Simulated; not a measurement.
# Magnetic order in a calculation of Nb₃CrS₆

Nb₃CrS₆, hexagonal, space group P6₃22 (No. 182). Collinear spins, PBEsol+U. Red arrows stand for moments up, blue ones for moments down; the arrows' direction in space is only a way to draw them. Other atoms are drawn small. Thin lines mark a cell that repeats in the calculation.

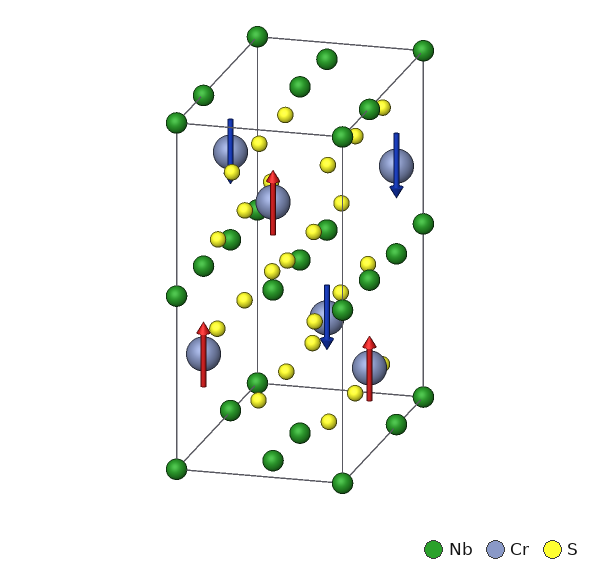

The Cr atoms carry 3.13 μB each, as the program attributes them to the atoms. Counted once each, as many moments point up as down, so the order is antiferromagnetic; the picture shows some atoms more than once. Seen from any one Cr atom, of the 6 Cr at 5.80 Å, 2 are parallel and 4 antiparallel; of the 6 Cr at 6.97 Å, 4 are parallel and 2 antiparallel. Whether this order is the lowest in energy takes runs of other orders to tell.

Run time: 5.2 s on 1 × NVIDIA GB200 (shared by up to 2 runs) with 32 threads of Arm Neoverse V2, shared host (SCF, PBEsol+U, spin-polarised, Nb3CrS6, 40 atoms, k-mesh 6×3×2, cutoff 420 eV).
